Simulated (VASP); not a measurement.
# MnS with revPBE: from relaxation to properties, part 4 of 4

Aim: relax MnS, then compute properties on the relaxed cell. The start is a computed cell from the Materials Project.

VASP 6.6.1, plane waves and PAW; the level of theory is named at each step.

Still holding for the runs below: The cell holds one magnetic atom, so no antiferromagnetic order fits into it. Experiment finds antiferromagnetic order in this phase (below 150 K, arxiv:1108.4537), so this ferromagnetic run describes another state. The k-mesh is coarse for a metal.

So far, moment of the cell, from the last line of the log (μB): step 2 (relaxing cell and atoms (revPBE)) 4.67; step 5 (density of states (revPBE)) 4.74; step 6 (zone-centre phonons (revPBE)) 4.67.

### 7. Electric field gradients (revPBE)

Level of this step: revPBE, spin-polarised from a ferromagnetic start; plane waves and PAW (Mn_pv, S) (VASP).

Field gradients probe how far the charge around each nucleus departs from cubic symmetry; LASPH keeps the non-spherical terms inside the spheres.

INCAR reads:

```
SYSTEM = MnS
PREC = Accurate
ENCUT = 400
EDIFF = 1E-07
NELM = 100
ISMEAR = 0
SIGMA = 0.05
LREAL = .FALSE.
ALGO = Normal
GGA = RE
ISPIN = 2
MAGMOM = 4.242 0.093
LMAXMIX = 4
LORBIT = 11
LWAVE = .FALSE.
LCHARG = .FALSE.
LEFG = .TRUE.
LASPH = .TRUE.
```

POSCAR reads:

```
MnS
1.0
    0.0000000000      2.5857884300      2.5857884300
    2.5857884300      0.0000000000      2.5857884300
    2.5857884300      2.5857884300      0.0000000000
Mn S
1 1
Direct
    0.0000000000      0.0000000000      0.0000000000
    0.5000000000      0.5000000000      0.5000000000
```

KPOINTS reads:

```
Automatic mesh
0
Gamma
8 8 8
0 0 0
```

Potentials, in the order of the species: Mn_pv and S (PBE family, release 64).

The run is started by

```
> mpirun -np 1 vasp_std
```

What it wrote:

```text
[... set-up lines as in an earlier step ...]
 entering main loop
       N       E                     dE             d eps       ncg     rms          rms(c)
DAV:   1     0.119994490166E+03    0.11999E+03   -0.95106E+03  1820   0.109E+03
DAV:   2    -0.932533153769E+01   -0.12932E+03   -0.12418E+03  1915   0.304E+02
DAV:   3    -0.145690666448E+02   -0.52437E+01   -0.52150E+01  2104   0.692E+01
DAV:   4    -0.146322653874E+02   -0.63199E-01   -0.63191E-01  2055   0.783E+00
DAV:   5    -0.146335229934E+02   -0.12576E-02   -0.12576E-02  2244   0.112E+00    0.119E+01
DAV:   6    -0.135364898585E+02    0.10970E+01   -0.78711E+00  1832   0.350E+01    0.109E+01
DAV:   7    -0.135352101360E+02    0.12797E-02   -0.80872E-01  1792   0.127E+01    0.636E+00
DAV:   8    -0.135438884376E+02   -0.86783E-02   -0.51881E-02  2048   0.237E+00    0.327E+00
DAV:   9    -0.135404419280E+02    0.34465E-02   -0.10529E-02  1915   0.135E+00    0.246E-01
DAV:  10    -0.135409844392E+02   -0.54251E-03   -0.21917E-03  2007   0.418E-01    0.140E-01
DAV:  11    -0.135410470162E+02   -0.62577E-04   -0.16887E-04  1938   0.140E-01    0.971E-02
DAV:  12    -0.135410855705E+02   -0.38554E-04   -0.64111E-05  1936   0.623E-02    0.690E-02
DAV:  13    -0.135410958814E+02   -0.10311E-04   -0.13831E-05  2116   0.353E-02    0.311E-02
DAV:  14    -0.135410966663E+02   -0.78486E-06   -0.11414E-05  1831   0.392E-02    0.811E-03
DAV:  15    -0.135410980540E+02   -0.13877E-05   -0.11591E-06  2104   0.802E-03    0.148E-03
DAV:  16    -0.135410980278E+02    0.26148E-07   -0.21612E-08  1171   0.134E-03
ion   1
     0.0000000    -0.0000000    -0.0000000    -0.0000000    -0.0000000     0.0000000
     0.0000442    -0.0000000    -0.0000000    -0.0000000    -0.0000000     0.0000000
     0.0000608    -0.0000000    -0.0000000    -0.0000000    -0.0000000     0.0000000
     0.0000838    -0.0000000    -0.0000000    -0.0000000    -0.0000000     0.0000000
     0.0001154    -0.0000000    -0.0000000    -0.0000000    -0.0000000     0.0000000

     0.0000000    -0.0000000    -0.0000000     0.0000000    -0.0000000     0.0000000
     0.0000442    -0.0000000    -0.0000000     0.0000000    -0.0000000     0.0000000
     0.0000608    -0.0000000    -0.0000000     0.0000000    -0.0000000     0.0000000
     0.0000838    -0.0000000    -0.0000000     0.0000000    -0.0000000     0.0000000
     0.0001154    -0.0000000    -0.0000000     0.0000000    -0.0000000     0.0000000

ion   2
     0.0000000     0.0000000    -0.0000000    -0.0000000    -0.0000000     0.0000000
     0.0000369     0.0000000    -0.0000000    -0.0000000    -0.0000000     0.0000000
     0.0000508     0.0000000    -0.0000000    -0.0000000    -0.0000000     0.0000000
     0.0000700     0.0000000    -0.0000000    -0.0000000    -0.0000000     0.0000000
     0.0000964     0.0000000    -0.0000000    -0.0000000    -0.0000000     0.0000000

     0.0000000     0.0000000    -0.0000000    -0.0000000    -0.0000000     0.0000000
     0.0000369     0.0000000    -0.0000000    -0.0000000    -0.0000000     0.0000000
     0.0000508     0.0000000    -0.0000000    -0.0000000    -0.0000000     0.0000000
     0.0000700     0.0000000    -0.0000000    -0.0000000    -0.0000000     0.0000000
     0.0000964     0.0000000    -0.0000000    -0.0000000    -0.0000000     0.0000000

   1 F= -.13541098E+02 E0= -.13540740E+02  d E =-.716496E-03  mag=     4.6736
```

Wall time 20 s (1 MPI rank of Intel Xeon Platinum 8488C (Sapphire Rapids), shared host); peak memory 0.15 GiB.

From OUTCAR (step 7):

```text
   NELECT =      19.0000    total number of electrons

 E-fermi :   7.0498

 spin component 1
 k-point     1 :       0.0000    0.0000    0.0000
  band No.  band energies     occupation
    ...
      8       3.6468      1.00000
      9       3.6468      1.00000
     10       5.0615      1.00000
     11       5.0615      1.00000
     12       5.0615      1.00000
     13       8.8910      0.00000
     14      15.5820      0.00000
     15      15.5820      0.00000

 k-point     2 :       0.1250    0.0000    0.0000
  band No.  band energies     occupation
    ...
      8       3.6357      1.00000
      9       3.6357      1.00000
     10       4.5170      1.00000
     11       5.5754      1.00000
     12       5.5754      1.00000
     13       9.8081      0.00000
     14      14.4888      0.00000
     15      15.4523      0.00000

  Total       -0.0125507     -0.0125507     -0.0125507      0.0000000      0.0000000     -0.0000000
  in kB       -0.5815263     -0.5815263     -0.5815263      0.0000000      0.0000000     -0.0000000
  external PRESSURE =      -0.5815263 kB  Pullay stress =       0.0000000 kB

 POSITION                                       TOTAL-FORCE (eV/Angst)
 -----------------------------------------------------------------------------------
      0.00000      0.00000      0.00000         0.000000      0.000000      0.000000
      2.58579      2.58579      2.58579        -0.000000     -0.000000     -0.000000
 -----------------------------------------------------------------------------------
    total drift:                                0.000000     -0.000000     -0.000000

  FREE ENERGIE OF THE ION-ELECTRON SYSTEM (eV)
  ---------------------------------------------------
  free  energy   TOTEN  =       -13.5410980278 eV

  energy  without entropy=      -13.5403815317  energy(sigma->0) =      -13.54073978

 Electric field gradients after diagonalization (V/A^2)
 (convention: |V_zz| > |V_xx| > |V_yy|)
----------------------------------------------------------------------
 ion       V_xx      V_yy      V_zz     asymmetry (V_yy - V_xx)/ V_zz
----------------------------------------------------------------------
   1      -0.007    -0.007     0.013       0.000
   2       0.001     0.001    -0.001       0.000
----------------------------------------------------------------------

 magnetization (x)
# of ion       s       p       d       tot
------------------------------------------
    1        0.052   0.041   4.149   4.242
    2        0.026   0.066   0.000   0.093
--------------------------------------------------
tot          0.078   0.108   4.149   4.334

[... 9 parts as in an earlier step ...]

[... 13 further parts left out ...]
```

Numbers from this step:

| Quantity | Value |
| --- | --- |
| free energy (TOTEN) | -13.54 eV |
| Fermi energy | 7.050 eV |
| pressure | -0.05815 GPa |
| moment of the cell, from the last line of the log | 4.674 μB |

Electric field gradients, by row:

| atom | Vxx (V/Å²) | Vyy (V/Å²) | Vzz (V/Å²) | asymmetry |
| --- | --- | --- | --- | --- |
| Mn1 | -0.007 | -0.007 | 0.013 | - |
| S2 | 0.001 | 0.001 | -0.001 | - |

All gradients vanish within the noise.

The run ends at a pressure of -0.06 GPa.

### 8. Band structure (revPBE), changed input

The mesh alone shows little of the dispersion and can miss band extrema, so KPOINTS_OPT adds a path through the symmetry points after the self-consistent cycle. Some settings are moved from the usual, to see what they do.

INCAR, as its differences from that of step 7:

```diff
@@ -3,3 +3,3 @@
 ENCUT = 400
-EDIFF = 1E-07
+EDIFF = 1E-06
 NELM = 100
@@ -16,3 +16,6 @@
 LCHARG = .FALSE.
-LEFG = .TRUE.
-LASPH = .TRUE.
+AMIX = 0.2
+BMIX = 1E-04
+AMIX_MAG = 0.8
+BMIX_MAG = 1E-04
+NELMDL = 0
```

POSCAR is that of step 7.

KPOINTS is that of step 7.

KPOINTS_OPT reads:

```
Line mode
16
Line-mode
Reciprocal
  0.00000000   0.00000000   0.00000000 GAMMA
  0.50000000   0.00000000   0.50000000 X

  0.50000000   0.00000000   0.50000000 X
  0.50000000   0.25000000   0.75000000 W

  0.50000000   0.25000000   0.75000000 W
  0.37500000   0.37500000   0.75000000 K

  0.37500000   0.37500000   0.75000000 K
  0.00000000   0.00000000   0.00000000 GAMMA

  0.00000000   0.00000000   0.00000000 GAMMA
  0.50000000   0.50000000   0.50000000 L

  0.50000000   0.50000000   0.50000000 L
  0.62500000   0.25000000   0.62500000 U

  0.62500000   0.25000000   0.62500000 U
  0.50000000   0.25000000   0.75000000 W

  0.50000000   0.25000000   0.75000000 W
  0.50000000   0.50000000   0.50000000 L

  0.50000000   0.50000000   0.50000000 L
  0.37500000   0.37500000   0.75000000 K

  0.62500000   0.25000000   0.62500000 U
  0.50000000   0.00000000   0.50000000 X
```

The run is started by

```
> mpirun -np 1 vasp_std
```

What it wrote:

```text
[banner, memory and clock lines left out]
running    1 mpi-ranks, on    1 nodes
 distrk:  each k-point on    1 cores,    1 groups
 distr:  one band on    1 cores,    1 groups

 POSCAR found type information on POSCAR MnS
 POSCAR found :  2 types and       2 ions
 [... a notice as in an earlier step ...]

 LDA part: xc-table for (Slater+PW92), standard interpolation
 POSCAR, INCAR and KPOINTS ok, starting setup
 FFT: planning ... GRIDC
 FFT: planning ... GRID_SOFT
 FFT: planning ... GRID
 WAVECAR not read
 WARNING: random wavefunctions but no delay for mixing, default for NELMDL
 entering main loop
       N       E                     dE             d eps       ncg     rms          rms(c)
[... 5 cycles as in an earlier step ...]
DAV:   6    -0.136088652388E+02    0.10247E+01   -0.28496E+00  1934   0.203E+01    0.101E+01
DAV:   7    -0.135550807604E+02    0.53784E-01   -0.64506E-01  2251   0.800E+00    0.770E+00
DAV:   8    -0.135435532304E+02    0.11528E-01   -0.78992E-02  1796   0.350E+00    0.487E+00
DAV:   9    -0.135407662351E+02    0.27870E-02   -0.11231E-02  2063   0.141E+00    0.162E+00
DAV:  10    -0.135412311467E+02   -0.46491E-03   -0.63650E-03  1845   0.107E+00    0.190E-01
DAV:  11    -0.135409247619E+02    0.30638E-03   -0.77572E-04  2048   0.226E-01    0.129E-01
DAV:  12    -0.135408673760E+02    0.57386E-04   -0.36691E-04  1943   0.170E-01    0.935E-02
DAV:  13    -0.135408763059E+02   -0.89299E-05   -0.52155E-05  1908   0.526E-02    0.588E-02
DAV:  14    -0.135408840097E+02   -0.77038E-05   -0.10737E-05  1971   0.330E-02    0.302E-02
DAV:  15    -0.135408850220E+02   -0.10123E-05   -0.45888E-06  1585   0.151E-02    0.385E-03
DAV:  16    -0.135408848966E+02    0.12535E-06   -0.21773E-07  1031   0.422E-03
   1 F= -.13540885E+02 E0= -.13540528E+02  d E =-.713533E-03  mag=     4.6734
 Start KPOINTS_OPT (optional k-point list driver)
k-point batch [1-29\160]
       N       E                     dE             ncg
DAV:   1    -0.280986294653E+04   -0.16677E+05     1843
DAV:   2    -0.624104245795E+04   -0.34312E+04     1922
DAV:   3    -0.636447409120E+04   -0.12343E+03     2160
DAV:   4    -0.636596858396E+04   -0.14945E+01     2293
DAV:   5    -0.636600142174E+04   -0.32838E-01     2189
DAV:   6    -0.636600244993E+04   -0.10282E-02     2293
DAV:   7    -0.636600248961E+04   -0.39672E-04     2215
DAV:   8    -0.636600249110E+04   -0.14966E-05     1823
DAV:   9    -0.636600249132E+04   -0.21584E-06     1591
[...]
k-point batch [146-160\160]
       N       E                     dE             ncg
DAV:   1     0.684972995903E+04   -0.11286E+05      948
DAV:   2     0.511853724784E+04   -0.17312E+04      970
DAV:   3     0.505257186493E+04   -0.65965E+02     1215
DAV:   4     0.505181656393E+04   -0.75530E+00     1124
DAV:   5     0.505180146757E+04   -0.15096E-01     1188
DAV:   6     0.505180104266E+04   -0.42491E-03     1180
DAV:   7     0.505180102728E+04   -0.15383E-04     1159
DAV:   8     0.505180102676E+04   -0.51573E-06      919
```

Run time: 55 s. Hardware: 1 MPI rank; peak memory 0.16 GiB.

OUTCAR, selected parts (step 8):

```text
   NELECT =      19.0000    total number of electrons

 E-fermi :   7.0475

 spin component 1
 k-point     1 :       0.0000    0.0000    0.0000
  band No.  band energies     occupation
    ...
      8       3.6445      1.00000
      9       3.6445      1.00000
     10       5.0617      1.00000
     11       5.0617      1.00000
     12       5.0617      1.00000
     13       8.8910      0.00000
     14      15.5826      0.00000
     15      15.5826      0.00000

 k-point     2 :       0.1250    0.0000    0.0000
  band No.  band energies     occupation
    ...
      8       3.6362      1.00000
      9       3.6362      1.00000
     10       4.5175      1.00000
     11       5.5750      1.00000
     12       5.5750      1.00000
     13       9.8082      0.00000
     14      14.4892      0.00000
     15      15.4526      0.00000

  Total       -0.0097685     -0.0097685     -0.0097685     -0.0000000     -0.0000000     -0.0000000
  in kB       -0.4526147     -0.4526147     -0.4526147     -0.0000000     -0.0000000     -0.0000000
  external PRESSURE =      -0.4526147 kB  Pullay stress =       0.0000000 kB

 POSITION                                       TOTAL-FORCE (eV/Angst)
 -----------------------------------------------------------------------------------
      0.00000      0.00000      0.00000        -0.000000      0.000000      0.000000
      2.58579      2.58579      2.58579         0.000000     -0.000000     -0.000000
 -----------------------------------------------------------------------------------
    total drift:                                0.000000     -0.000000     -0.000000

  FREE ENERGIE OF THE ION-ELECTRON SYSTEM (eV)
  ---------------------------------------------------
  free  energy   TOTEN  =       -13.5408848966 eV

  energy  without entropy=      -13.5401713633  energy(sigma->0) =      -13.54052813

[... 10 parts as in an earlier step ...]

[... 13 further parts left out ...]
```

The log speaks of NELMDL: with random orbitals VASP wants a delay before mixing. AMIX, BMIX, AMIX_MAG, BMIX_MAG and NELMDL act on the way to self-consistency or on speed; a fully converged result doesn't depend on them, though slow mixing can meet EDIFF with the stress still off.

This step gave:

| Property | Result |
| --- | --- |
| Fermi energy | 7.048 eV |
| pressure | -0.04526 GPa |
| moment of the cell, from the last line of the log | 4.673 μB |

Spin up. The electronic bands at the labelled points (eV, zero at the Fermi level; # counts the bands kept):

| point | #5 | #6 | #7 | #8 | #9 |
| --- | --- | --- | --- | --- | --- |
| Γ | -3.40 | -1.99 | -1.99 | -1.99 | 1.84 |
| X | -3.14 | -2.82 | -2.82 | -2.31 | 0.84 |
| W | -2.76 | -2.76 | -2.51 | -2.14 | 4.16 |
| K | -2.90 | -2.63 | -2.30 | -1.49 | 2.51 |
| Γ | -3.40 | -1.99 | -1.99 | -1.99 | 1.84 |
| L | -2.96 | -2.57 | 0.36 | 0.36 | 2.78 |
| U | -2.90 | -2.63 | -2.30 | -1.49 | 2.51 |
| W | -2.76 | -2.76 | -2.51 | -2.14 | 4.16 |
| L | -2.96 | -2.57 | 0.36 | 0.36 | 2.78 |
| K | -2.90 | -2.63 | -2.30 | -1.49 | 2.51 |
| jump to U | -2.90 | -2.63 | -2.30 | -1.49 | 2.51 |
| X | -3.14 | -2.82 | -2.82 | -2.31 | 0.84 |

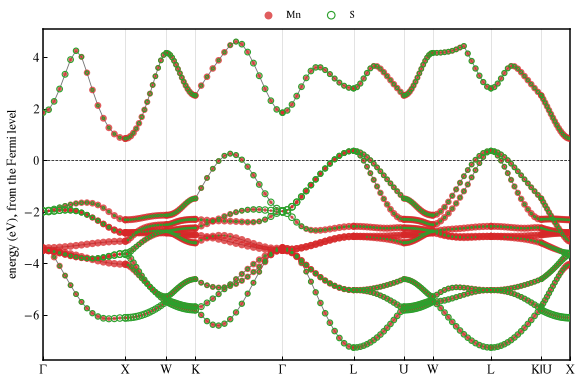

Electronic bands along the path; dots are coloured as in the legend, and their area grows with the weight.

Spin down. Electronic bands along the path, in eV, zero at the Fermi level; # counts the bands kept:

```csv
point,#1,#2,#3,#4,#5,#6,#7
Γ,-1.78,-1.78,-1.78,0.26,0.26,0.26,0.30
X,-5.76,-3.33,-3.33,-0.90,0.75,1.52,1.52
W,-4.94,-4.94,-4.31,0.97,0.97,1.20,1.48
K,-5.35,-4.94,-3.51,0.22,1.38,1.49,1.52
Γ,-1.78,-1.78,-1.78,0.26,0.26,0.26,0.30
L,-6.57,-3.51,-3.51,1.26,1.26,1.46,3.20
U,-5.35,-4.94,-3.51,0.22,1.38,1.49,1.52
W,-4.94,-4.94,-4.31,0.97,0.97,1.20,1.48
L,-6.57,-3.51,-3.51,1.26,1.26,1.46,3.20
K,-5.35,-4.94,-3.51,0.22,1.38,1.49,1.52
jump to U,-5.35,-4.94,-3.51,0.22,1.38,1.49,1.52
X,-5.76,-3.33,-3.33,-0.90,0.75,1.52,1.52
```

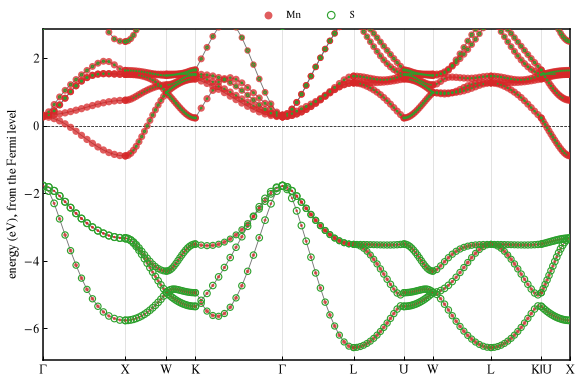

Electronic bands along the path; dots are coloured as in the legend, and their area grows with the weight.

Against the sound run “Band structure (revPBE)”, the energy at zero smearing moves by +0.0 meV an atom, the pressure by +0.01 GPa and the Fermi level by +0.00 eV.

### 9. Outcome

| Quantity | Value |
| --- | --- |
| relaxed volume | 17.29 Å³/atom |
| relaxed conventional cell a, b, c | 5.172, 5.172, 5.172 Å |
| space group after relaxing, within 0.02 Å (lengths above averaged to it) | Fm-3m (No. 225) |
| moment of the cell (8×8×8 mesh) | 4.67 μB |
| largest site moment (8×8×8 mesh) | 4.24 μB on Mn1 |
| band gap | none, a metal |
| DOS at the Fermi level | 0.938 states/eV/cell |
| highest zone-centre mode | 202 cm⁻¹ |
| largest field gradient Vzz | zero within the noise on all sites |

In words: With revPBE, MnS relaxes to 17.29 Å³/atom in space group Fm-3m, comes out as a metal and keeps moments of up to 4.24 μB (8×8×8 mesh). Band structure (revPBE), spin down: Of the bands kept, 1 crosses the Fermi level on this path. Zone-centre phonons (revPBE): The highest mode in this list at Γ, 202.0 cm⁻¹, has its largest share on S (63 % of the kinetic energy). Band structure (revPBE), changed input, spin up: Of the bands kept, 2 cross the Fermi level on this path. Band structure (revPBE), changed input, spin down: Of the bands kept, 1 crosses the Fermi level on this path. The k-sampling is coarse for a metal, so the Fermi level, moments, pressures and the shape of the cell carry errors. Only the typed magnetic starts were tried, so the magnetic ground state may differ and with it the other results. Modes at Γ alone can't show that the crystal is stable at other wave vectors. No search among competing phases was made, and a listed structure need not be the one stable at ambient conditions. All values are for a static lattice at zero temperature.

[Lines on the potential files, build, host, timing and source positions are cut from VASP's logs without a mark.]

[Logs are printed without paths, hosts, clocks, repeated set-up lines and the standing remarks that a program may print on its own settings, such as how far it seeks lower states.]

[Hosts, paths, dates, database ids (printed as entryN), source tags and the programs' standing remarks are cut or masked in the printed files.]

[A measured line is paired with the nearest computed mode of its activity, which favours agreement.]

[In band tables of VASP the shares of atoms and orbitals are scaled to a sum of 1 inside the atoms' spheres.]
